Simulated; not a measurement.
# Zr3S2: which structure is lowest, part 3 of 3

Which of 2 starting structures gives the lowest energy for Zr3S2? Each is relaxed alike.

DFT r2SCAN, scalar-relativistic, plane waves, PAW. The steps go on from the part before.

## 7. Full relaxation (candidate B)

input.yaml reads:

```yaml
crystal:
  lattice:
    - [4.1571364047, 0.0, 0.0]
    - [-2.0785682023, 3.6001857334, 0.0]
    - [0.0, 0.0, 6.2998679932]
  atoms:
    - { symbol: Zr, position: [0.0, 0.0, 0.0] }
    - { symbol: Zr, position: [0.3333333333, 0.6666666667, 0.649990465] }
    - { symbol: Zr, position: [0.6666666667, 0.3333333333, 0.350009535] }
    - { symbol: S, position: [0.3333333333, 0.6666666667, 0.2159834007] }
    - { symbol: S, position: [0.6666666667, 0.3333333333, 0.7840165993] }
basis:
  ecutwfc: 500
kpoints:
  mp_grid: { grid: [12, 12, 6] }
hamiltonian:
  xc: r2scan
scf:
  occupations: { method: gaussian, width: 0.1 }
output:
  forces: true
  stress: true
  eigenvalues: true
relax:
  adjacent_minimum: "off"
  f_tol: 0.01
  max_steps: 80
  cell: { stress_tol: 0.05 }
```

Run with:

```console
$ dft run input.yaml --threads 1 --pin off --max-ram 3072MiB --backend cpu --events-out ev --progress --plain --runs-dir out
```

Standard output:

```text
Warning: RAYON_NUM_THREADS=1 ignored (pool sized by the plan → 1); use --threads N
Engine: dft, x86_64-unknown-linux-gnu
Pseudopotentials: kind: paw
Pseudopotential: Zr, paw, valence charge 12, recommended cutoff 500 eV (meta_gga), Zr.paw
Pseudopotential: S, paw, valence charge 6, recommended cutoff 500 eV (meta_gga), S.paw
Functional definition: r2SCAN
  parameter k0 = 0.174
  parameter k1 = 0.065
  parameter a1 = 4.9479
  exchange = r2scan_x(k0 = k0, k1 = k1, a1 = a1)
  correlation = r2scan_c
Crystal: 5 atoms, lattice volume = 94.287 Å³
Basis set: ecut = 500 eV, 2417 PW (Γ), exchange–correlation on 128×128×192 points (64 copies of the dense FFT grid, shifted against one another)
Bands: 29, of which v1, the nominal top of the filled ones, is band 24 counted from 1 (23 counted from 0)
Symmetry: 12 space group operations
Space group: P-3m1 (ITA 164), of the structure as read, at distance tolerance 4.6e-5 Å
k-points: 100 of 864
Non-local potential: Zr, projectors of the file, l = 0: 3, l = 1: 2, l = 2: 2, l = 3: 2
Non-local potential: S, projectors of the file, l = 0: 2, l = 1: 2, l = 2: 2
PAW form: soft (Blöchl's): semilocal exchange-correlation on the pseudo side does not see the compensation charge
PAW frozen core: Zr, regenerated for the run's functional (the file was generated under x = pbe(κ = 0.804, μ = 0.2195149727645171), c = pbe(β = 0.06672455060314922))
PAW frozen core: S, regenerated for the run's functional (the file was generated under x = pbe(κ = 0.804, μ = 0.2195149727645171), c = pbe(β = 0.06672455060314922))
PAW one-centre angular grid: Zr, 590 points (default); XC on 160 Gauss nodes
PAW one-centre angular grid: S, 302 points (default); XC on 160 Gauss nodes
Initial density: superposition of atomic densities (neutral atoms: chi_scale 0, normalization atom), corrected by the library's trained network
Initial wavefunctions: pseudopotential atomic-orbital guess
Functional: x = r2scan, c = r2scan; τ floored in thin density (d = 2e-4 eV/Å³)
SCF iter   1: F=—  HF=-14401.920572 eV  |F-HF|=—  |Δ(HF+E_count)|=         —  Δρ=1.01e-2  dr2=2.01e-1  dr2_τ=6.25e-2  ethr=1.77e-3  ⟨swp⟩=5.5  Hψ=12367  notcnv=0
preconditioner: auto → Kerker (q_TF=auto, 2.438 Å⁻¹)  [metal: Δε(μ)=0.008 eV  Ē_g=7.422 eV  σ=0.100 eV  W_gap=0.04  n_scr=22 (ndim 8)  ℏωp=18.7 eV  f_vac=0.000  D(μ)=3.56/eV (n_scr^D=22)]
SCF iter   2: F=—  HF=-14402.095814 eV  |F-HF|=—  |Δ(HF+E_count)|=   1.75e-1  Δρ=5.65e-3  dr2=2.56e-2  dr2_τ=3.41e-3  ethr=4.18e-4  ⟨swp⟩=3.0  Hψ=6540  notcnv=0  defer=28
SCF iter   3: F=—  HF=-14402.100953 eV  |F-HF|=—  |Δ(HF+E_count)|=   5.14e-3  Δρ=2.12e-3  dr2=3.31e-3  dr2_τ=4.08e-4  ethr=5.32e-5  ⟨swp⟩=2.0  Hψ=3807  notcnv=0  defer=28
SCF iter   4: F=—  HF=-14402.102325 eV  |F-HF|=—  |Δ(HF+E_count)|=   1.37e-3  Δρ=5.26e-4  dr2=3.18e-4  dr2_τ=1.10e-5  ethr=6.89e-6  ⟨swp⟩=2.2  Hψ=4191  notcnv=0  defer=28
SCF iter   5: F=—  HF=-14402.102567 eV  |F-HF|=—  |Δ(HF+E_count)|=   2.42e-4  Δρ=1.42e-4  dr2=2.22e-5  dr2_τ=1.08e-6  ethr=6.62e-7  ⟨swp⟩=2.0  Hψ=4152  notcnv=0  defer=28
SCF iter   6: F=—  HF=-14402.102591 eV  |F-HF|=—  |Δ(HF+E_count)|=   2.43e-5  Δρ=4.15e-5  dr2=1.94e-6  dr2_τ=1.09e-7  ethr=4.63e-8  ⟨swp⟩=2.1  Hψ=4788  notcnv=0  defer=28
SCF iter   7: F=—  HF=-14402.102593 eV  |F-HF|=—  |Δ(HF+E_count)|=   2.45e-6  Δρ=1.06e-5  dr2=1.75e-7  dr2_τ=7.41e-9  ethr=4.04e-9  ⟨swp⟩=2.0  Hψ=4955  notcnv=0  defer=28
SCF iter   8: F=-14402.102594 eV  HF=-14402.102594 eV  |F-HF|=3.56e-9  |Δ(HF+E_count)|=   1.66e-7  Δρ=3.55e-6  dr2=2.89e-8  dr2_τ=1.22e-9  ethr=2.08e-10  ⟨swp⟩=7.0  Hψ=12429  notcnv=0
SCF 1 converged in 8 iterations: F = -14402.102594 eV  dr2 = 2.89e-8
relax step   1: F+E_penalty+E_count = -14402.10259355 eV  Δ(F+E_penalty+E_count) = +0.000e0 eV  max|allowed force component| = 4.751e-2 eV/Å  Δτ_max = 0.0000 Å  P = +0.043 GPa  Ω = 94.287 Å³  (8 SCF iters, dr2 threshold 1.00e-7 eV, accepted)
Crystal: 5 atoms, lattice volume = 94.446 Å³
Initial density: handed on by an earlier stage of this run
Initial wavefunctions: those handed on with the density
iter 1 solved again at ethr=3.19e-7 eV; its pass at ethr=3.10e-3 eV (dr2=1.53e-4 eV) is discarded
SCF iter   1: F=—  HF=-14402.102165 eV  |F-HF|=—  |Δ(HF+E_count)|=         —  Δρ=4.23e-4  dr2=1.54e-4  dr2_τ=1.32e-3  ethr=3.19e-7  ⟨swp⟩=3.0  Hψ=15291  notcnv=0
preconditioner: auto → Kerker (q_TF=auto, 2.437 Å⁻¹)  [metal: Δε(μ)=0.016 eV  Ē_g=7.356 eV  σ=0.100 eV  W_gap=0.09  n_scr=22 (ndim 8)  ℏωp=18.7 eV  f_vac=0.000  D(μ)=3.47/eV (n_scr^D=22)]
SCF iter   2: F=—  HF=-14402.102983 eV  |F-HF|=—  |Δ(HF+E_count)|=   8.18e-4  Δρ=2.39e-4  dr2=4.72e-5  dr2_τ=2.10e-6  ethr=3.19e-7  ⟨swp⟩=2.0  Hψ=5214  notcnv=0
SCF iter   3: F=—  HF=-14402.102991 eV  |F-HF|=—  |Δ(HF+E_count)|=   8.43e-6  Δρ=1.01e-4  dr2=1.22e-5  dr2_τ=2.64e-7  ethr=9.83e-8  ⟨swp⟩=1.8  Hψ=3140  notcnv=0
SCF iter   4: F=—  HF=-14402.102995 eV  |F-HF|=—  |Δ(HF+E_count)|=   3.17e-6  Δρ=2.34e-5  dr2=1.70e-6  dr2_τ=6.22e-8  ethr=2.53e-8  ⟨swp⟩=2.0  Hψ=3875  notcnv=0
SCF iter   5: F=—  HF=-14402.102995 eV  |F-HF|=—  |Δ(HF+E_count)|=   5.27e-8  Δρ=1.05e-5  dr2=1.83e-7  dr2_τ=8.36e-9  ethr=3.53e-9  ⟨swp⟩=2.0  Hψ=3693  notcnv=0
SCF iter   6: F=-14402.102995 eV  HF=-14402.102995 eV  |F-HF|=2.98e-8  |Δ(HF+E_count)|=   2.68e-8  Δρ=4.56e-6  dr2=5.64e-8  dr2_τ=3.48e-9  ethr=2.94e-10  ⟨swp⟩=4.1  Hψ=9280  notcnv=0
SCF 2 converged in 6 iterations: F = -14402.102995 eV  dr2 = 5.64e-8
relax step   2: F+E_penalty+E_count = -14402.10299455 eV  Δ(F+E_penalty+E_count) = -4.010e-4 eV  max|allowed force component| = 2.496e-2 eV/Å  Δτ_max = 0.0086 Å  P = -0.099 GPa  Ω = 94.446 Å³  energy of the carried Pulay correction = -5.959e-5 eV  (6 SCF iters, dr2 threshold 1.41e-7 eV, accepted)
Crystal: 5 atoms, lattice volume = 94.392 Å³
iter 1 solved again at ethr=1.38e-5 eV; its pass at ethr=3.10e-3 eV (dr2=6.61e-3 eV) is discarded
SCF iter   1: F=—  HF=-14402.100413 eV  |F-HF|=—  |Δ(HF+E_count)|=         —  Δρ=1.30e-3  dr2=6.19e-3  dr2_τ=6.04e-3  ethr=1.38e-5  ⟨swp⟩=1.8  Hψ=12446  notcnv=0
preconditioner: auto → Kerker (q_TF=auto, 2.437 Å⁻¹)  [metal: Δε(μ)=0.014 eV  Ē_g=7.355 eV  σ=0.100 eV  W_gap=0.08  n_scr=22 (ndim 8)  ℏωp=18.7 eV  f_vac=0.000  D(μ)=3.41/eV (n_scr^D=22)]
SCF iter   2: F=—  HF=-14402.102902 eV  |F-HF|=—  |Δ(HF+E_count)|=   2.49e-3  Δρ=5.22e-4  dr2=6.65e-4  dr2_τ=6.69e-5  ethr=1.29e-5  ⟨swp⟩=2.1  Hψ=3490  notcnv=0
SCF iter   3: F=—  HF=-14402.102922 eV  |F-HF|=—  |Δ(HF+E_count)|=   1.97e-5  Δρ=2.37e-4  dr2=1.92e-4  dr2_τ=4.71e-6  ethr=1.39e-6  ⟨swp⟩=1.5  Hψ=3253  notcnv=0
SCF iter   4: F=—  HF=-14402.102899 eV  |F-HF|=—  |Δ(HF+E_count)|=   2.28e-5  Δρ=6.31e-5  dr2=5.99e-6  dr2_τ=2.47e-7  ethr=4.01e-7  ⟨swp⟩=2.0  Hψ=3799  notcnv=0
SCF iter   5: F=—  HF=-14402.102899 eV  |F-HF|=—  |Δ(HF+E_count)|=   4.75e-7  Δρ=2.06e-5  dr2=9.11e-7  dr2_τ=6.72e-8  ethr=1.25e-8  ⟨swp⟩=2.0  Hψ=3892  notcnv=0
SCF iter   6: F=—  HF=-14402.102900 eV  |F-HF|=—  |Δ(HF+E_count)|=   1.09e-7  Δρ=6.74e-6  dr2=7.60e-8  dr2_τ=1.98e-9  ethr=1.90e-9  ⟨swp⟩=2.2  Hψ=3546  notcnv=0
SCF iter   7: F=-14402.102900 eV  HF=-14402.102900 eV  |F-HF|=1.82e-9  |Δ(HF+E_count)|=   2.61e-8  Δρ=2.30e-6  dr2=6.00e-9  dr2_τ=3.03e-10  ethr=1.14e-10  ⟨swp⟩=4.4  Hψ=10062  notcnv=0
the search or the solves at the SCF's close seem to have found levels that the self-consistency loop had missed (the run counts 1). By its estimate they hold under 1e-12 electrons; where the run keeps them, the occupations were computed again with them
SCF 3 converged in 7 iterations: F = -14402.102900 eV  dr2 = 6.00e-9
relax step   3: F+E_penalty+E_count = -14402.10289956 eV  Δ(F+E_penalty+E_count) = +9.499e-5 eV  max|allowed force component| = 5.271e-2 eV/Å  Δτ_max = 0.0070 Å  P = -0.028 GPa  Ω = 94.392 Å³  energy of the carried Pulay correction = -3.932e-5 eV  (7 SCF iters, dr2 threshold 5.46e-8 eV, rejected (line search))
Crystal: 5 atoms, lattice volume = 94.359 Å³
iter 1 solved again at ethr=7.08e-6 eV; its pass at ethr=3.10e-3 eV (dr2=3.40e-3 eV) is discarded
SCF iter   1: F=—  HF=-14402.102115 eV  |F-HF|=—  |Δ(HF+E_count)|=         —  Δρ=9.08e-4  dr2=3.18e-3  dr2_τ=2.79e-3  ethr=7.08e-6  ⟨swp⟩=1.7  Hψ=12281  notcnv=0
preconditioner: auto → Kerker (q_TF=auto, 2.438 Å⁻¹)  [metal: Δε(μ)=0.020 eV  Ē_g=7.360 eV  σ=0.100 eV  W_gap=0.11  n_scr=22 (ndim 8)  ℏωp=18.7 eV  f_vac=0.000  D(μ)=3.41/eV (n_scr^D=22)]
SCF iter   2: F=—  HF=-14402.103152 eV  |F-HF|=—  |Δ(HF+E_count)|=   1.04e-3  Δρ=3.61e-4  dr2=3.58e-4  dr2_τ=3.30e-5  ethr=6.63e-6  ⟨swp⟩=2.1  Hψ=3427  notcnv=0
SCF iter   3: F=—  HF=-14402.103158 eV  |F-HF|=—  |Δ(HF+E_count)|=   5.89e-6  Δρ=1.61e-4  dr2=9.49e-5  dr2_τ=2.30e-6  ethr=7.46e-7  ⟨swp⟩=1.3  Hψ=3065  notcnv=0
SCF iter   4: F=—  HF=-14402.103145 eV  |F-HF|=—  |Δ(HF+E_count)|=   1.29e-5  Δρ=4.34e-5  dr2=3.02e-6  dr2_τ=1.02e-7  ethr=1.98e-7  ⟨swp⟩=2.0  Hψ=3805  notcnv=0
SCF iter   5: F=—  HF=-14402.103147 eV  |F-HF|=—  |Δ(HF+E_count)|=   2.16e-6  Δρ=1.42e-5  dr2=4.44e-7  dr2_τ=2.80e-8  ethr=6.29e-9  ⟨swp⟩=2.0  Hψ=3923  notcnv=0
SCF iter   6: F=—  HF=-14402.103147 eV  |F-HF|=—  |Δ(HF+E_count)|=   6.94e-8  Δρ=4.79e-6  dr2=3.97e-8  dr2_τ=1.51e-9  ethr=9.25e-10  ⟨swp⟩=2.3  Hψ=3664  notcnv=0
SCF iter   7: F=—  HF=-14402.103147 eV  |F-HF|=—  |Δ(HF+E_count)|=   1.16e-8  Δρ=1.62e-6  dr2=3.23e-9  dr2_τ=1.73e-10  ethr=8.28e-11  ⟨swp⟩=2.9  Hψ=5600  notcnv=0
SCF iter   8: F=—  HF=-14402.103147 eV  |F-HF|=—  |Δ(HF+E_count)|=   1.48e-9  Δρ=5.56e-7  dr2=2.75e-10  dr2_τ=1.04e-11  ethr=6.72e-12  ⟨swp⟩=2.0  Hψ=3934  notcnv=0
SCF iter   9: F=-14402.103147 eV  HF=-14402.103147 eV  |F-HF|=3.64e-12  |Δ(HF+E_count)|=  2.38e-10  Δρ=1.22e-7  dr2=1.70e-11  dr2_τ=8.55e-13  ethr=1.00e-12  ⟨swp⟩=5.0  Hψ=11437  notcnv=0
the search or the solves at the SCF's close seem to have found levels that the self-consistency loop had missed (the run counts 1). By its estimate they hold under 1e-12 electrons; where the run keeps them, the occupations were computed again with them
SCF 4 converged in 9 iterations: F = -14402.103147 eV  dr2 = 1.70e-11
relax step   4: F+E_penalty+E_count = -14402.10314690 eV  Δ(F+E_penalty+E_count) = -1.523e-4 eV  max|allowed force component| = 2.368e-3 eV/Å  Δτ_max = 0.0022 Å  P = +0.012 GPa  Ω = 94.359 Å³  energy of the carried Pulay correction = -2.702e-5 eV  (9 SCF iters, accepted)
Initial wavefunctions: pseudopotential atomic-orbital guess (no wavefunctions were taken with the density)
iter 1 solved again at ethr=4.66e-8 eV; its pass at ethr=3.10e-3 eV (dr2=2.24e-5 eV) is discarded
SCF iter   1: F=—  HF=-14402.103170 eV  |F-HF|=—  |Δ(HF+E_count)|=         —  Δρ=9.02e-6  dr2=3.32e-9  dr2_τ=2.33e-8  ethr=4.66e-8  ⟨swp⟩=3.5  Hψ=21571  notcnv=0
eigensolver tolerance schedule: the retry pair's looser diagonalisation over-reported the residual by 6737.55 of it (diagonalisation noise at 0.11 of the residual, at the tolerance the schedule requests for it); recorded, not acted on — ethr = c·dr2/N_el stays at c = 1.0e-1
preconditioner: auto → Kerker (q_TF=auto, 2.438 Å⁻¹)  [metal: Δε(μ)=0.021 eV  Ē_g=7.359 eV  σ=0.100 eV  W_gap=0.12  n_scr=22 (ndim 8)  ℏωp=18.7 eV  f_vac=0.000  D(μ)=3.42/eV (n_scr^D=22)]
SCF iter   2: F=—  HF=-14402.103170 eV  |F-HF|=—  |Δ(HF+E_count)|=   3.47e-7  Δρ=4.69e-6  dr2=9.71e-10  dr2_τ=5.47e-9  ethr=6.92e-12  ⟨swp⟩=3.0  Hψ=7207  notcnv=0
SCF iter   3: F=—  HF=-14402.103171 eV  |F-HF|=—  |Δ(HF+E_count)|=   1.71e-7  Δρ=4.51e-7  dr2=3.68e-11  dr2_τ=1.05e-10  ethr=1.00e-12  ⟨swp⟩=4.1  Hψ=14210  notcnv=0
SCF iter   4: F=-14402.103171 eV  HF=-14402.103171 eV  |F-HF|=2.36e-11  |Δ(HF+E_count)|=  9.13e-10  Δρ=1.29e-7  dr2=8.75e-12  dr2_τ=2.02e-12  ethr=1.00e-12  ⟨swp⟩=4.0  Hψ=10516  notcnv=0
SCF 5 converged in 4 iterations: F = -14402.103171 eV  dr2 = 8.75e-12
relax step   5: F+E_penalty+E_count = -14402.10317056 eV  Δ(F+E_penalty+E_count) = -2.366e-5 eV  max|allowed force component| = 2.366e-3 eV/Å  Δτ_max = 0.0000 Å  P = +0.012 GPa  Ω = 94.359 Å³  stress off target by 2.60e-2 GPa  SCF on the basis re-selected at this cell (its energy is not comparable with the rows above)  (4 SCF iters)
basis re-selected at this cell: Δ(F+E_penalty+E_count) = -2.366e-5 eV, ΔP = +0.000 GPa vs the last step (what re-selecting the basis moved, of the pressure what is left beyond the Pulay correction that the steps carried, after the strain that the cell walked since its last selection, with what the two solves' SCF thresholds leave and, on support functions, any second-order correction that the steps lacked; it is no measure of the basis error at this ecutwfc). This SCF's stress stands 2.60e-2 GPa from its target on what of the cell is left free (relax.cell.stress_tol is 5.00e-2 GPa) and its largest allowed force component is 2.37e-3 eV/Å (relax.f_tol is 1.00e-2 eV/Å): within both
SCF converged after 4 iterations
Free energy (F): -14402.103171 eV
Harris-Foulkes:  -14402.103171 eV  (|F-HF|=2.36e-11)
Internal energy: -14402.086051 eV  (E = F + TS)
E sigma→0 (E₀):  -14402.094611 eV
Entropy (-TS):   -0.017120 eV (-3.424 meV/atom)
Fermi energy:    14.733213 eV
--- Per-component energies (eV) ---
  E_band       = -260.668084
  E_kinetic    = 1225.612390
  E_local      = -2078.739256  (includes V_loc(G=0)·N_el)
  E_nonlocal   = 296.382885
  E_hartree    = 666.616253
  E_xc         = -655.197984
  E_vxc        = -828.965848  (∫ρ·V_xc dr)
  E_paw        = -10133.263490  (= ΣΔE_a)
  E_vpaw       = -254.613125  (= ΣTr[D̂ρ^β])
  E_aug_tail   = 0.000035  (compensation charges beyond the density's cutoff)
  E_vtau       = 46.422391  (kinetic-family band-sum trace: ∫τ·v_τ [+ j·A + Jᵃ·Aᵃ] dr)
  E_ewald      = -3722.783126
  E_core_change = -0.713758  (= ΣΔE_core)
  E_smearing   = -0.017120  (= −TS)
  E_closure    = 0.000000  (closes the sum)
  Σ components = -14402.103171   (vs F -14402.103171, Δ=0.00e0)
--- Forces (eV/Å), atoms counted from 1 ---
  atom   1  Zr     0.00000000     0.00000000     0.00000000
  atom   2  Zr     0.00000000     0.00000000     0.00236588
  atom   3  Zr    -0.00000000    -0.00000000    -0.00236588
  atom   4  S      0.00000000     0.00000000    -0.00105818
  atom   5  S     -0.00000000     0.00000000     0.00105818
  max |Σ_I F_I| component: 1.85e-17 eV/Å
--- Stress (GPa, compression-positive) ---
        0.026019      -0.000000       0.000000
       -0.000000       0.026019      -0.000000
        0.000000      -0.000000      -0.016279
  P = ⅓ Tr σ = 0.0119 GPa (0.119 kbar)
--- Band table (eV; the first three rows and the last of 100) ---
  k-point 0: bands = ["-36.8197", "-36.0597", "-35.9216", "-14.2952", "-14.2036", "-14.2036", "-13.6657", "-13.6256", "-13.6256", "-13.3106", "-13.3106", "-13.2475", "-1.6318", "-0.6608", "7.3496", "8.0542", "8.0542", "8.6689", "8.6689", "9.4606", "12.1131", "12.1131", "13.8937", "15.0436", "15.5682", "15.8556", "15.8556", "16.3152", "16.3152"]
  k-point 1: bands = ["-36.8196", "-36.0604", "-35.9210", "-14.2974", "-14.2044", "-14.2044", "-13.6493", "-13.6218", "-13.6218", "-13.3135", "-13.3135", "-13.2636", "-1.5716", "-0.7067", "7.2564", "7.9430", "7.9430", "8.8065", "8.8065", "9.3799", "12.2576", "12.2576", "14.0466", "15.0523", "15.1407", "15.1407", "15.9310", "15.9310", "16.2174"]
  k-point 2: bands = ["-36.8194", "-36.0619", "-35.9197", "-14.3017", "-14.2062", "-14.2062", "-13.6142", "-13.6142", "-13.6121", "-13.3196", "-13.3196", "-13.3005", "-1.4214", "-0.8288", "7.0854", "7.7905", "7.7905", "9.0132", "9.0132", "9.2208", "12.6675", "12.6675", "14.2722", "14.2722", "14.3116", "15.3144", "15.3144", "15.4543", "16.4266"]
  k-point 99: bands = ["-36.8125", "-35.9870", "-35.9870", "-14.3308", "-14.3308", "-14.2980", "-13.7220", "-13.7220", "-13.6666", "-13.3082", "-13.2410", "-13.2410", "-0.7216", "-0.7216", "7.7390", "7.7390", "7.7665", "9.0371", "9.0371", "9.2466", "12.6049", "13.5713", "13.5713", "13.8886", "14.0180", "16.2514", "16.2828", "16.2828", "17.0381"]
--- Relaxed structure (4 steps of the walk, 3 accepted, 1 SCFs on fresh bases) ---
  F+E_penalty+E_count = -14402.10317056 eV   max|allowed force component| = 2.366e-3 eV/Å   (the final SCF, on the basis selected at the relaxed cell)
  cell:  # Å, volume = 94.3588 Å³
    - [4.161790818598031, -2.8899837486195453e-11, -7.418724541559122e-20]
    - [-2.0808954092739875, 3.6042165741571788, 5.430883291778947e-20]
    - [-1.1242591231128693e-19, 3.0124432412969995e-20, 6.290590616185462]
  atoms:
    - { symbol: Zr, position: [5.876964894681129e-35, -1.526844850910202e-35, -1.448908652612274e-70] }
    - { symbol: Zr, position: [0.33333333333333337, 0.6666666666666669, 0.6499658200113266] }
    - { symbol: Zr, position: [0.6666666666666667, 0.33333333333333337, 0.3500341799886736] }
    - { symbol: S, position: [0.33333333333333337, 0.6666666666666669, 0.21734491307658657] }
    - { symbol: S, position: [0.6666666666666667, 0.33333333333333337, 0.7826550869234135] }
```

It took 1.8 min on 1 thread of Intel Xeon Platinum 8488C (Sapphire Rapids), shared host; peak memory 0.84 GiB.

Step by step:

```csv
step,energy from step 1 (eV/cell),largest force component (eV/Å),pressure (GPa),volume (Å³)
1,0.0000,0.0475,0.04,94.29
2,-0.0004,0.0250,-0.10,94.45
3,-0.0003,0.0527,-0.03,94.39
4,-0.0006,0.0024,0.01,94.36
5,-0.0006,0.0024,0.01,94.36
```

Step 1 is the start. Step 5 repeats the geometry before it on a plane-wave basis chosen anew for that cell, so its energy need not be comparable with the rows above. Step 3 was tried and not accepted.

|  | before | after | change |
| --- | --- | --- | --- |
| a (Å) | 4.157 | 4.162 | +0.1 % |
| b (Å) | 4.157 | 4.162 | +0.1 % |
| c (Å) | 6.300 | 6.291 | -0.1 % |
| volume (Å³/atom) | 18.86 | 18.87 | +0.1 % |
| shortest distance (Å) | 2.544 | 2.544 | 0.0 % |
| space group (0.01 Å) | P-3m1 | P-3m1 | same |

Forces and stress were held to the start's 12 operations: a distortion of lower symmetry was not tested.

## 8. Results

This closing draws on all 3 parts.

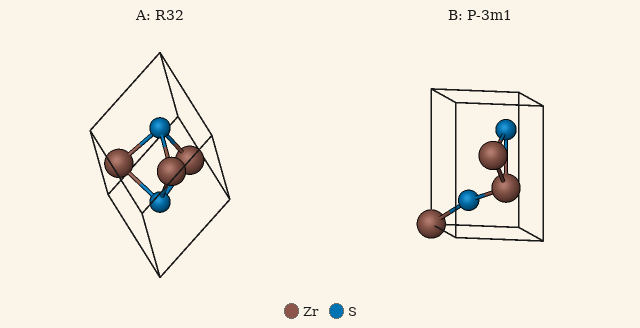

The relaxed structures, one cell each, at one scale.

Formation energies count from the elements, computed with the same settings in runs not shown here.

| candidate | start | space group at the end | atoms | volume (Å³/atom) | energy above the lowest (meV/atom) | gap on the mesh (eV) | formation energy (eV/atom) |
| --- | --- | --- | --- | --- | --- | --- | --- |
| A | structure listed in a database for this formula (R32, No. 155) | R32 | 5 | 20.23 | 0.0 | 0.00 | -1.234 |
| B | anti-A-type sesquioxide type (P-3m1, No. 164) | P-3m1 | 5 | 18.87 | 155.6 | 0.00 | -1.079 |

A (R32) is lowest, 156 meV/atom under B. The ranking holds among these candidates alone. With -1.23 eV/atom the lowest lies under the elements, which doesn't yet make it stable against other compounds of them.
